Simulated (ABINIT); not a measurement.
Ca3BiN (Pm-3m), treated twice.

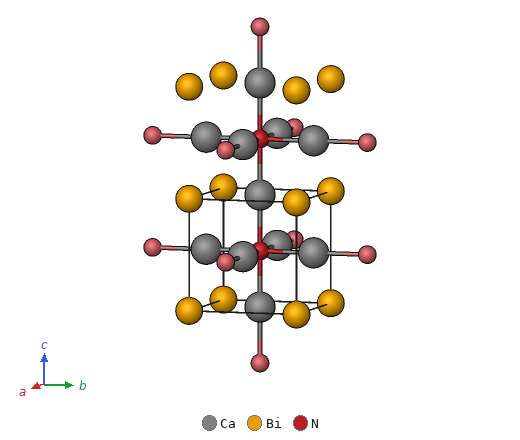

The structure (calcium grey, bismuth orange, nitrogen red). 1×1×2 cells are drawn. Some periodic images of atoms are drawn too.

```cif
data_structure
_symmetry_space_group_name_H-M 'P 1'
_symmetry_Int_Tables_number 1
_cell_length_a 4.8884
_cell_length_b 4.8884
_cell_length_c 4.8884
_cell_angle_alpha 90.000
_cell_angle_beta 90.000
_cell_angle_gamma 90.000
_cell_volume 116.82
loop_
_atom_site_label
_atom_site_type_symbol
_atom_site_fract_x
_atom_site_fract_y
_atom_site_fract_z
_atom_site_occupancy
Ca1 Ca 0.00000 0.50000 0.50000 1
Ca2 Ca 0.50000 0.00000 0.50000 1
Ca3 Ca 0.50000 0.50000 0.00000 1
Bi4 Bi 0.00000 0.00000 0.00000 1
N5 N 0.50000 0.50000 0.50000 1
```

The cell and positions come from the Crystallography Open Database and are kept as given unless a step says otherwise. Spin-orbit coupling is left out unless a run names it.

The first (ABINIT, G0W0 on LDA, norm-conserving files, 2×2×2 mesh, 106 bands, screening to 106.1 eV, Godby-Needs plasmon pole) moved the gap on the mesh from 0.34 eV to 0.83 eV.

**Question.** What gap does the second give (ABINIT, evGW0 on LDA, norm-conserving files, 2×2×2 mesh, 106 bands, screening to 106.1 eV, Godby-Needs plasmon pole, carried to self-consistency)?

0.93 eV, that is +0.10 eV from the first. Updating the levels in G widens the gap a little.

The 2×2×2 mesh is coarse for this cell, which bears on the long-range parts of exchange and screening.

Where an edge is built on 6p states of lead, bismuth or thallium, scalar-relativistic gaps usually stand too wide, by a few tenths to over one eV.

Wall times in the study that this comes from, which may hold more runs than are used here (ABINIT, LDA, Ca3BiN, 5 atoms, cutoff 36 Ha), all on 4 MPI ranks of Arm Neoverse V2, shared host:

| run | k-mesh | bands | screening cutoff | frequencies | runs | wall time |
| --- | --- | --- | --- | --- | --- | --- |
| SCF | 4×4×4 | – | – | – | 1 | 41 s |
| states at fixed density | 2×2×2 | 116 | – | – | 1 | 30 s |
| screening | 2×2×2 | 106 | 3.9 Ha | plasmon pole | 1 | 23 s |
| G0W0 self-energy | 2×2×2 | 106 | 3.9 Ha | plasmon pole | 1 | 5.3 s |
| evGW0 self-energy, one cycle | 2×2×2 | 106 | 3.9 Ha | plasmon pole | 2 | 39 to 40 s each |

Each time is that of one step. Some steps read the files of earlier runs, which need not all be listed here.

[Paths, hosts, dates, memory and timing lines, banners, echoed tables and standing remarks are left out of the program output.]

[Logs are printed without paths, hosts, clocks, repeated set-up lines and the standing remarks that a program may print on its own settings, such as how far it seeks lower states.]

[Runs of the session that timed out or met a known fault of the program may be left out.]

[Hosts, paths, dates, database ids (printed as entryN), source tags and the programs' standing remarks are cut or masked in the printed files.]

[G0W0 gaps are taken among the corrected bands and points alone; a level outside them can change the order at an edge.]

[Where the unnamed code stands beside ABINIT at settings called matched, ABINIT's density can come from a denser mesh and the files from another edition; pairs whose starting gaps differed by over 0.03 eV were left out, so agreement reads better than it is.]
